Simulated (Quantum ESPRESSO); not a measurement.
# Cu3AsS4 (P-43m): the Cu K absorption edge, part 3 of 3

Aim: the near-edge shape at the Cu K edge of Cu3AsS4 (P-43m), and what the core hole does to it.

Quantum ESPRESSO 7.5; X-ray absorption near-edge structure, plane-wave PAW PBEsol, one-electron final states by a Lanczos continued fraction.

So far. Step 7 (Spectrum with XCH, Cu atom 2): Main maxima below 30 eV (height): 6.8 eV (1.24) and 19.0 eV (1.29).  Step 7 (Spectrum with XCH, Cu atom 2): The total-energy difference is 9005.41 eV. One term is added: -29.93 eV, since the hole is spin-paired here and a spin-polarised one costs that much less in the free atom (computed apart). The photon energy is then 8975.48 eV. The tabulated edge of the element is 8979 eV.

## Step 8: Quadrupole spectrum with XCH, Cu atom 2

Pre-edge features of transition metals can come from s→d transitions, which the dipole operator misses, so the quadrupole term is computed on the same field.

Changed against the first core-hole run: operator from dipole to quadrupole.

xspectra.in

```
&input_xspectra
   calculation='xanes_quadrupole', edge='K'
   prefix='x', outdir='tmp', xiabs=2, xe0=7.6063
   xonly_plot=.false., x_save_file='xanes.sav'
   xniter=3000, xcheck_conv=20, xerror=0.005
   xcoordcrys=.false., xepsilon(1)=1, xepsilon(2)=0, xepsilon(3)=0
   xkvec(1)=0, xkvec(2)=1, xkvec(3)=0
/
&plot
   xnepoint=226, xemin=-8, xemax=22, terminator=.true., cut_occ_states=.true.
   xgamma=0.4
/
&pseudos
   filecore='../Cu.wfc'
/
&cut_occ
   cut_desmooth=0.1, cut_stepl=0.05, cut_stepu=0.05, cut_ierror=1e-5
/
5 5 5 0 0 0
```

Started as:

```
OMP_NUM_THREADS=1 mpirun --oversubscribe --bind-to none -np 4 xspectra.x -nk 4 -in xspectra.in > xspectra.out
```

The program printed:

```text
     [... banner and references ...]
Reading input_file

     calculation: xanes_qyadrupole

     xepsilon  [cartesian coordinates]:   1.000000   0.000000   0.000000

     xonly_plot: FALSE
        => complete calculation: Lanczos + spectrum plot

     filecore (core-wavefunction file): ../Cu.wfc

     main plot parameters:
        cut_occ_states: TRUE
        gamma_mode:  constant
        -> using xgamma [eV]:  0.40
        xemin [eV]:  -8.00
        xemax [eV]:  22.00
        xnepoint:  226
        xe0 [eV]:   7.606300 (energy zero read in input file)

[...]
Results of STEP 1 successfully written in x_save_file
     x_save_file name:
     ->  xanes.sav
     x_save_file version:  2

     ... End STEP 1 ...

     ... Begin STEP 2 ...

     The spectrum is calculated using the following parameters:
        xe0 [eV]:    7.6063
        the occupied states are elimintate from the spectrum
        xemin [eV]:  -8.00
        xemax [eV]:  22.00
        xnepoint:  226
        constant broadening parameter [eV]:    0.400
        Core level energy [eV]:  -8979.
         (from electron binding energy of neutral atoms in X-ray data booklet)

     Cross-section successfully written in xanes.dat

     ... End STEP 2 ...

                                END JOB XSpectra
```

It took 9.6 min on 4 MPI ranks of Arm Neoverse V1, shared host; peak memory 0.31 GiB.

Dipole and quadrupole parts on one scale (eps x, k y):

```
E (eV)  dipole  quadrupole × 20
  -3.0    0.06             0.00
  -2.0    0.08             0.00
  -1.0    0.10             0.00
   0.0    0.16             0.01
   1.0    0.24             0.01
   2.0    0.36             0.02
   3.0    0.48             0.01
   4.0    0.82             0.02
   5.0    1.09             0.03
   6.0    1.17             0.02
   7.0    1.23             0.02
   8.0    1.12             0.02
   9.0    1.04             0.02
  10.0    1.05             0.02
  11.0    1.09             0.02
  12.0    1.12             0.02
  13.0    1.15             0.02
  14.0    1.19             0.03
  15.0    1.21             0.02
  16.0    1.21             0.02
  17.0    1.22             0.02
  18.0    1.27             0.02
  19.0    1.29             0.02
  20.0    1.27             0.02
  21.0    1.25             0.03
  22.0    1.21             0.02
```

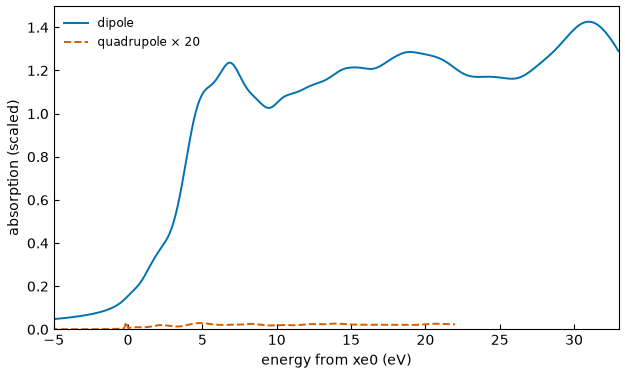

Dipole spectrum and the quadrupole part, magnified.

## Step 9: Spectrum with XCH, other settings, Cu atom 2

A test of how far the spectrum depends on this setting.

Changed against the first core-hole run: k mesh from sound to coarse.

xspectra.in

```
&input_xspectra
   calculation='xanes_dipole', edge='K'
   prefix='x', outdir='tmp', xiabs=2, xe0=7.6063
   xonly_plot=.false., x_save_file='xanes.sav'
   xniter=3000, xcheck_conv=20, xerror=0.005
   xcoordcrys=.false., xepsilon(1)=1, xepsilon(2)=0, xepsilon(3)=0
/
&plot
   xnepoint=413, xemin=-10, xemax=45, terminator=.true., cut_occ_states=.true.
   xgamma=0.4
/
&pseudos
   filecore='../Cu.wfc'
/
&cut_occ
   cut_desmooth=0.1, cut_stepl=0.05, cut_stepu=0.05, cut_ierror=1e-5
/
2 2 2 0 0 0
```

The program printed:

```text
     [... banner and references ...]
Reading input_file

     calculation: xanes_dipole

     xepsilon  [cartesian coordinates]:   1.000000   0.000000   0.000000

     xonly_plot: FALSE
        => complete calculation: Lanczos + spectrum plot

     filecore (core-wavefunction file): ../Cu.wfc

     main plot parameters:
        cut_occ_states: TRUE
        gamma_mode:  constant
        -> using xgamma [eV]:  0.40
        xemin [eV]: -10.00
        xemax [eV]:  45.00
        xnepoint:  413
        xe0 [eV]:   7.606300 (energy zero read in input file)

[...]
Results of STEP 1 successfully written in x_save_file
     x_save_file name:
     ->  xanes.sav
     x_save_file version:  2

     ... End STEP 1 ...

     ... Begin STEP 2 ...

     The spectrum is calculated using the following parameters:
        xe0 [eV]:    7.6063
        the occupied states are elimintate from the spectrum
        xemin [eV]: -10.00
        xemax [eV]:  45.00
        xnepoint:  413
        constant broadening parameter [eV]:    0.400
        Core level energy [eV]:  -8979.
         (from electron binding energy of neutral atoms in X-ray data booklet)

     Cross-section successfully written in xanes.dat

     ... End STEP 2 ...

                                END JOB XSpectra
```

Elapsed: 58 s, on 4 MPI ranks; peak memory 0.31 GiB; 3.9 min of CPU time.

These settings depart from the first run's and aren't meant as converged.

Against the first run the r.m.s. difference is 12 %. The highest intensity below 24 eV goes from 19.0 eV (1.29) to 20.0 eV (1.55).

```
E (eV)  first run  this run
  -2.0       0.08      0.08
  -0.5       0.12      0.12
   1.0       0.24      0.23
   2.5       0.41      0.39
   4.0       0.82      0.79
   5.5       1.13      1.15
   7.0       1.23      1.38
   8.5       1.08      0.97
  10.0       1.05      0.89
  11.5       1.10      1.23
  13.0       1.15      1.29
  14.5       1.21      1.28
  16.0       1.21      1.04
  17.5       1.24      1.04
  19.0       1.29      1.40
  20.5       1.27      1.52
  22.0       1.21      1.27
  23.5       1.17      1.08
  25.0       1.17      0.98
  26.5       1.17      1.11
  28.0       1.25      1.38
  29.5       1.35      1.57
  31.0       1.43      1.49
```

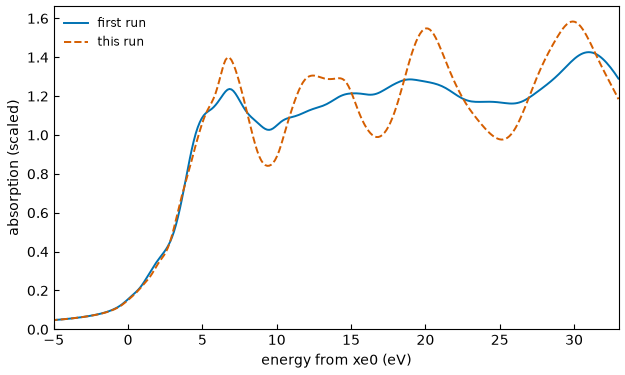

This run beside the first core-hole run.

## Step 10: Spectrum with XCH, other settings, Cu atom 2

A test of how far the spectrum depends on this setting.

Changed against the first core-hole run: reconstruction radius r_paw to 5 bohr.

Edit xspectra.in of step 9 so:

```diff
@@ -12,3 +12,3 @@
 &pseudos
-   filecore='../Cu.wfc'
+   filecore='../Cu.wfc', r_paw(1)=5
 /
```

The program printed:

```text
     [... banner and references ...]
Reading input_file

     calculation: xanes_dipole

     xepsilon  [cartesian coordinates]:   1.000000   0.000000   0.000000

     xonly_plot: FALSE
        => complete calculation: Lanczos + spectrum plot

     filecore (core-wavefunction file): ../Cu.wfc

     main plot parameters:
        cut_occ_states: TRUE
        gamma_mode:  constant
        -> using xgamma [eV]:  0.40
        xemin [eV]: -10.00
        xemax [eV]:  45.00
        xnepoint:  413
        xe0 [eV]:   7.606300 (energy zero read in input file)

[...]
Results of STEP 1 successfully written in x_save_file
     x_save_file name:
     ->  xanes.sav
     x_save_file version:  2

     ... End STEP 1 ...

     ... Begin STEP 2 ...

     The spectrum is calculated using the following parameters:
        xe0 [eV]:    7.6063
        the occupied states are elimintate from the spectrum
        xemin [eV]: -10.00
        xemax [eV]:  45.00
        xnepoint:  413
        constant broadening parameter [eV]:    0.400
        Core level energy [eV]:  -8979.
         (from electron binding energy of neutral atoms in X-ray data booklet)

     Cross-section successfully written in xanes.dat

     ... End STEP 2 ...

                                END JOB XSpectra
```

The job ended after 45 s (4 MPI ranks; peak memory 0.31 GiB; 3 min of CPU time).

A radius that reaches the neighbours lies outside the range of the PAW reconstruction, so the change is an artefact.

This run also has another mesh (2×2×2 against 5×5×5), so part of the 78 % r.m.s. difference comes from the mesh. Another feature, at 5.1 eV (2.77), becomes the highest below 24 eV; the one at 19.0 eV (1.29) is now at 20.0 eV (0.48).

```
E (eV)  first run  this run
  -2.0       0.08      0.16
  -0.5       0.12      0.36
   1.0       0.24      0.89
   2.5       0.41      1.34
   4.0       0.82      2.35
   5.5       1.13      2.64
   7.0       1.23      1.78
   8.5       1.08      0.93
  10.0       1.05      0.60
  11.5       1.10      0.52
  13.0       1.15      0.49
  14.5       1.21      0.43
  16.0       1.21      0.35
  17.5       1.24      0.40
  19.0       1.29      0.46
  20.5       1.27      0.48
  22.0       1.21      0.39
  23.5       1.17      0.34
  25.0       1.17      0.32
  26.5       1.17      0.30
  28.0       1.25      0.30
  29.5       1.35      0.29
  31.0       1.43      0.24
```

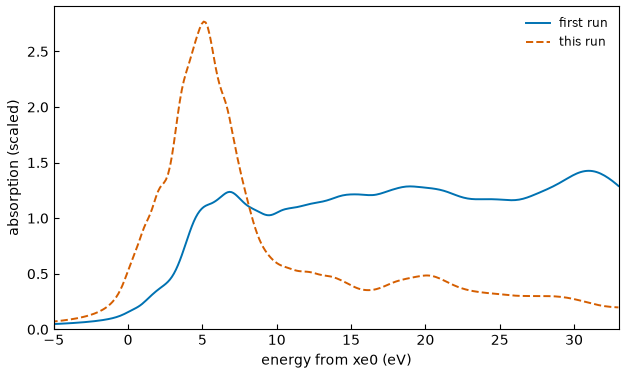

This run beside the first core-hole run.

## Step 11: Reference energy of the supercell

The mesh changes for the next run, so it gets a reference energy of its own.

scf.in

```
&control
   calculation='scf', prefix='x', pseudo_dir='../pp', outdir='tmp', tprnfor=.true.
/
&system
   ibrav=0, nat=16, ntyp=3, nbnd=76
   ecutwfc=60, ecutrho=340
   occupations='smearing', smearing='mv', degauss=0.015
/
&electrons
   conv_thr=1.6e-07, electron_maxstep=120
   mixing_beta=0.5
/
ATOMIC_SPECIES
As 1.0 As.pbesol-n-kjpaw.UPF
Cu 1.0 Cu.pbesol-dn-kjpaw.UPF
S 1.0 S.pbesol-nl-kjpaw.UPF
CELL_PARAMETERS angstrom
  5.25920823 0.00000000 5.25920823
  0.00000000 5.25920823 5.25920823
  -5.25920823 0.00000000 5.25920823
ATOMIC_POSITIONS crystal
As   0.00000000 0.00000000 0.00000000
As   0.50000000 0.00000000 0.50000000
Cu   0.50000000 0.00000000 0.00000000
Cu   0.00000000 0.00000000 0.50000000
Cu   0.00000000 0.50000000 0.50000000
Cu   0.50000000 0.50000000 0.00000000
Cu   0.00000000 0.50000000 0.00000000
Cu   0.50000000 0.50000000 0.50000000
S    0.12633884 0.25267768 0.87366116
S    0.62633884 0.25267768 0.37366116
S    0.62098348 0.25267768 0.87366116
S    0.12098348 0.25267768 0.37366116
S    0.12633884 0.74732232 0.37901652
S    0.62633884 0.74732232 0.87901652
S    0.12633884 0.74732232 0.87366116
S    0.62633884 0.74732232 0.37366116
K_POINTS automatic
1 1 1 0 0 0
```

Started as:

```
OMP_NUM_THREADS=1 mpirun --oversubscribe --bind-to none -np 4 pw.x -in scf.in > scf.out
```

The program printed:

```text
     [... banner and references ...]
[banner, memory and clock lines left out]
Found identity + ( -0.5000  0.0000 -0.5000) symmetry
     This is a supercell, fractional translations are disabled
     using ibrav=0 with symmetry is DISCOURAGED, use correct ibrav instead

     bravais-lattice index     =            0
     lattice parameter (alat)  =      14.0551  a.u.
     unit-cell volume          =    1963.3047 (a.u.)^3
[...]
atom    1 type  1   force =     0.00000000    0.00000000    0.00000000
     atom    2 type  1   force =     0.00000000    0.00000000    0.00000000
     atom    3 type  2   force =     0.00000000    0.00006293    0.00000000
[...]
atom   15 type  3   force =     0.03811583   -0.03811583   -0.03811583
     atom   16 type  3   force =     0.03811948   -0.03811948   -0.03811948

     Total force =     0.186738     Total SCF correction =     0.000294

     XML data file, charge density, pseudopotentials, collected wavefunctions
[key lines of the parts left out:]
!    total energy              =   -2127.62741370 Ry
the Fermi energy is     7.4017 ev
convergence has been achieved in  10 iterations
```

It took 28 s on 4 MPI ranks; peak memory 0.28 GiB.

The run finished; it serves as a test, and its numbers are not taken as the result.

## Step 12: Supercell with XCH, Cu atom 2

This attempt departs from the first core-hole run: k mesh of the field to 1×1×1.

Edit scf.in of step 11 so:

```diff
@@ -4,3 +4,3 @@
 &system
-   ibrav=0, nat=16, ntyp=3, nbnd=76
+   ibrav=0, nat=16, ntyp=4, nbnd=78
    ecutwfc=60, ecutrho=340
@@ -14,2 +14,3 @@
 As 1.0 As.pbesol-n-kjpaw.UPF
+Cu0 1.0 Cu.pbesol-dn-kjpaw-1sch.UPF
 Cu 1.0 Cu.pbesol-dn-kjpaw.UPF
@@ -23,3 +24,3 @@
 As   0.50000000 0.00000000 0.50000000
-Cu   0.50000000 0.00000000 0.00000000
+Cu0  0.50000000 0.00000000 0.00000000
 Cu   0.00000000 0.00000000 0.50000000
```

The program printed:

```text
     [... banner and references ...]
[banner, memory and clock lines left out]
using ibrav=0 with symmetry is DISCOURAGED, use correct ibrav instead

     bravais-lattice index     =            0
     lattice parameter (alat)  =      14.0551  a.u.
     unit-cell volume          =    1963.3047 (a.u.)^3
     number of atoms/cell      =           16
     number of atomic types    =            4
     number of electrons       =       125.00
[...]
atom    1 type  1   force =     0.00000000    0.00481042    0.00000000
     atom    2 type  1   force =     0.00000000   -0.00481042    0.00000000
     atom    3 type  2   force =     0.00000000   -0.00000000    0.00000000
[...]
atom   15 type  4   force =     0.03521636   -0.03491783   -0.03521636
     atom   16 type  4   force =     0.02678902   -0.03073216   -0.02678902

     Total force =     0.156558     Total SCF correction =     0.000361

     XML data file, charge density, pseudopotentials, collected wavefunctions
[key lines of the parts left out:]
!    total energy              =   -2134.98610005 Ry
the Fermi energy is     7.4351 ev
convergence has been achieved in  12 iterations
```

It took 36 s on 4 MPI ranks; peak memory 0.29 GiB; 2.4 min of CPU time.

The run finished. A setting was moved off its sound value on purpose, so it serves as a test and not as the result.

The fault put into the input: the field is made at the zone centre alone.

## Step 13: Spectrum with XCH, Cu atom 2

This attempt departs from the first core-hole run: k mesh of the field to 1×1×1.

Edit xspectra.in of step 10 so:

```diff
@@ -2,3 +2,3 @@
    calculation='xanes_dipole', edge='K'
-   prefix='x', outdir='tmp', xiabs=2, xe0=7.6063
+   prefix='x', outdir='tmp', xiabs=2, xe0=7.4351
    xonly_plot=.false., x_save_file='xanes.sav'
@@ -12,3 +12,3 @@
 &pseudos
-   filecore='../Cu.wfc', r_paw(1)=5
+   filecore='../Cu.wfc'
 /
@@ -17,2 +17,2 @@
 /
-2 2 2 0 0 0
+3 3 3 0 0 0
```

Started as:

```
OMP_NUM_THREADS=1 mpirun --oversubscribe --bind-to none -np 4 xspectra.x -nk 4 -in xspectra.in > xspectra.out
```

The program printed:

```text
     [... banner and references ...]
Reading input_file

     calculation: xanes_dipole

     xepsilon  [cartesian coordinates]:   1.000000   0.000000   0.000000

     xonly_plot: FALSE
        => complete calculation: Lanczos + spectrum plot

     filecore (core-wavefunction file): ../Cu.wfc

     main plot parameters:
        cut_occ_states: TRUE
        gamma_mode:  constant
        -> using xgamma [eV]:  0.40
        xemin [eV]: -10.00
        xemax [eV]:  45.00
        xnepoint:  413
        xe0 [eV]:   7.435100 (energy zero read in input file)

[...]
Results of STEP 1 successfully written in x_save_file
     x_save_file name:
     ->  xanes.sav
     x_save_file version:  2

     ... End STEP 1 ...

     ... Begin STEP 2 ...

     The spectrum is calculated using the following parameters:
        xe0 [eV]:    7.4351
        the occupied states are elimintate from the spectrum
        xemin [eV]: -10.00
        xemax [eV]:  45.00
        xnepoint:  413
        constant broadening parameter [eV]:    0.400
        Core level energy [eV]:  -8979.
         (from electron binding energy of neutral atoms in X-ray data booklet)

     Cross-section successfully written in xanes.dat

     ... End STEP 2 ...

                                END JOB XSpectra
```

Run time: 3.4 min. Hardware: 4 MPI ranks; peak memory 0.31 GiB.

The run finished. A setting was moved off its sound value on purpose, so it serves as a test and not as the result.

The fault put into the input: the field is made at the zone centre alone.

This run also has another mesh (3×3×3 against 5×5×5), so the 5 % r.m.s. difference can't be laid on the changed setting alone. The highest intensity below 24 eV goes from 19.0 eV (1.29) to 18.3 eV (1.32).

```
E (eV)  first run  this run
  -2.0       0.08      0.07
  -0.5       0.12      0.11
   1.0       0.24      0.21
   2.5       0.41      0.38
   4.0       0.82      0.67
   5.5       1.13      1.11
   7.0       1.23      1.23
   8.5       1.08      1.12
  10.0       1.05      1.08
  11.5       1.10      1.07
  13.0       1.15      1.23
  14.5       1.21      1.21
  16.0       1.21      1.24
  17.5       1.24      1.30
  19.0       1.29      1.30
  20.5       1.27      1.30
  22.0       1.21      1.26
  23.5       1.17      1.20
  25.0       1.17      1.19
  26.5       1.17      1.21
  28.0       1.25      1.28
  29.5       1.35      1.34
  31.0       1.43      1.42
```

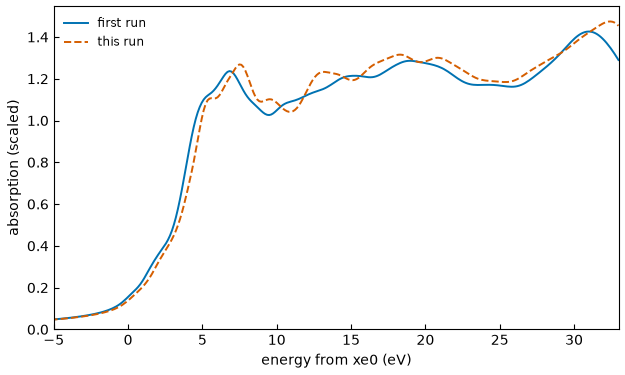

This run beside the first core-hole run.

## Step 14: What the core hole does

Both curves are counted from their own zero, so only the shift of weight within the empty states shows.

```
E (eV)  no hole   XCH
  -2.0     0.07  0.08
  -1.0     0.09  0.10
   0.0     0.13  0.16
   1.0     0.18  0.24
   2.0     0.27  0.36
   3.0     0.34  0.48
   4.0     0.51  0.82
   5.0     0.82  1.09
   6.0     0.96  1.17
   7.0     1.14  1.23
   8.0     1.21  1.12
   9.0     1.15  1.04
  10.0     1.08  1.05
  11.0     1.15  1.09
  12.0     1.16  1.12
  13.0     1.21  1.15
  14.0     1.25  1.19
  15.0     1.31  1.21
  16.0     1.34  1.21
  17.0     1.34  1.22
  18.0     1.38  1.27
  19.0     1.44  1.29
  20.0     1.47  1.27
  21.0     1.48  1.25
  22.0     1.47  1.21
  23.0     1.41  1.17
  24.0     1.38  1.17
  25.0     1.38  1.17
  26.0     1.37  1.16
  27.0     1.38  1.19
  28.0     1.42  1.25
  29.0     1.48  1.31
  30.0     1.57  1.39
  31.0     1.68  1.43
  32.0     1.72  1.39
```

With each curve scaled to its own mean, the area from −2 to 6 eV with the hole is 3.9 against 2.9, and the centre of weight from −1 to 20 eV moves by -0.6 eV: the hole pulls the absorber's empty states down.

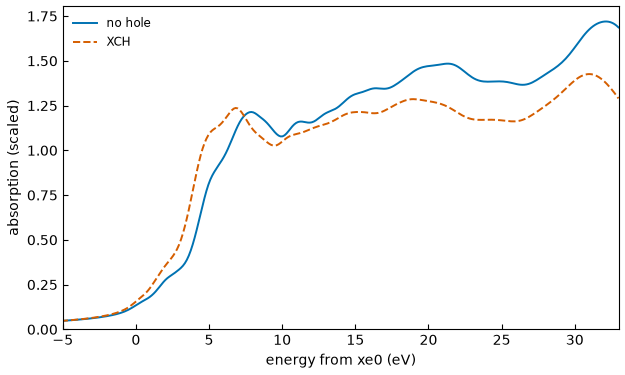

The Cu K edge with and without the core hole, each from its own zero; the highest intensity below 24 eV lies at 19.0 eV with the hole.

## Step 15: Runs not followed above

These runs aren't followed: redraws of a spectrum that repeat one shown, runs with a planted fault or a state judged unsound, or a program's part that gave no sound spectrum.

| program | step | status | elapsed |
| --- | --- | --- | --- |
| Quantum ESPRESSO | no core hole, redrawn | converged | 4.3 s |
| Quantum ESPRESSO | spectrum with XCH, redrawn | converged | 4.4 s |

## Step 16: Outcome

* absorber and edge: Cu K, atom 2 of the ground-state input (counted from 1)
* surroundings: 4 S at 2.27 Å (tetrahedral, site symmetry -42m)
* highest intensity below 24 eV: 19.0 eV above the zero, height 1.29
* photon energy of the zero, with the added terms: 8975.5 eV (raw 9005.4 eV; PBEsol puts this hole about 8 eV below PBE, itself good to a few eV)

What this shows: The Cu K edge of atom 2, with 4 S at 2.27 Å (tetrahedral, site symmetry -42m), has its highest intensity of the first 24 eV at 19.0 eV above the zero, near 8994 eV in photon energy (PBEsol puts this hole about 8 eV below PBE, itself good to a few eV), 1.3 times the mean level of the first 20 eV (Lorentzian half width 0.78 eV up to 4 eV, rising linearly to 1.75 eV at 25 eV (not a setting of the program: the run's 0.4 eV curve was folded afterwards with a further Lorentzian)). With each curve scaled to its own mean, the area from −2 to 6 eV with the hole is 3.9 against 2.9, and the centre of weight from −1 to 20 eV moves by -0.6 eV: the hole pulls the absorber's empty states down. The quadrupole part peaks at 4.8 eV with 0.1 % of the dipole spectrum's mean level. 2 further runs of this session are left out of this account as redundant. The unit cell's mesh shows no gap over 0.35 eV. That is right for a metallic compound; for a small-gap or correlated insulator it would be the fault of the functional or of the assumed magnetic order, and the hole would be screened too well. Lifetime broadening is put in by hand, and intensities beyond about 20 eV depend on it and on the partial waves. The structure is a computed Materials Project entry and may be a hypothetical form.

[Banner, clock and machine lines of the logs are left out without a mark of their own.]

[Logs are printed without paths, hosts, clocks, repeated set-up lines and the standing remarks that a program may print on its own settings, such as how far it seeks lower states.]

[Hosts, paths, dates, database ids (printed as entryN), source tags and the programs' standing remarks are cut or masked in the printed files.]

[Lists of maxima count a maximum above −3 eV only where it reaches 4 % of the highest in the window and stands out from its surroundings by 2 % of it (1.5 % where it reaches 55 %); shoulders and weaker maxima are passed over, and of the rest the first, up to two pre-edge ones and the few strongest are named.]
